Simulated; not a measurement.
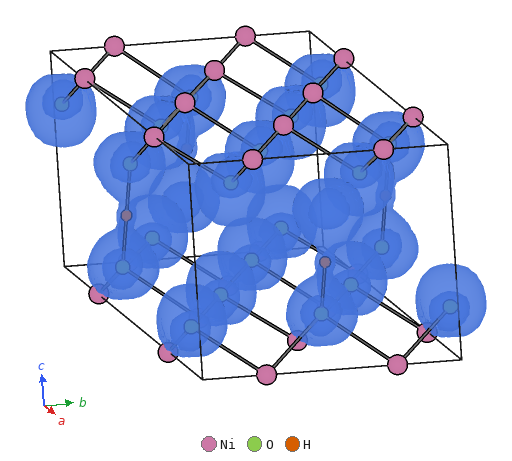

The picture shows: Ni$_{4}$HO$_{8}$. Isosurface of the electron localisation function at 0.75 (blue), seen slightly off an axis. Core shells and regions of very low density are left out. Sticks mark near contacts.

Space group C2/m; computed without spin polarisation.

The calculation used an electronic-structure code, DFT PBE+D3(BJ), scalar-relativistic, plane waves, PAW.

In a PAW calculation such maps are meaningful between the atoms, not at the nuclei.

What do the ELF domains correspond to?

Answer. The surface consists of twelve regions wrapped around O (the valence shell of each) and two joined regions spread over several atoms (H, O), in which their bonds and any lone pairs are merged, counted in one cell of 26 atoms. Regions shared between cells count once. Along the contacts the grid gives the following. O–H (1.22 Å): the ELF peaks at about 0.85 between the atoms. Ni–O (1.87 Å): the ELF peaks at about 0.85 in the valence shell of O, 0.6 Å from its nucleus, and is about 0.30 at the midpoint: no localised pair shows between them.

Does the calculation give a band gap?

Answer. It is metallic or semimetallic at this level of theory: no gap opens; semilocal functionals without U, or without the true magnetic order, often close the gap of such compounds.

Cost: the PBE+D3(BJ) cell relaxation behind this (13 atoms in its input) took 1.8 min of wall time on 2 threads of Arm Neoverse V2, with a peak memory of 0.84 GiB. Launch command: `dft run input.yaml --threads 2 --pin off --max-ram 5120MiB --backend cpu --events-out ev --progress --plain --runs-dir out`. The host was shared with other jobs. The program was a development build.
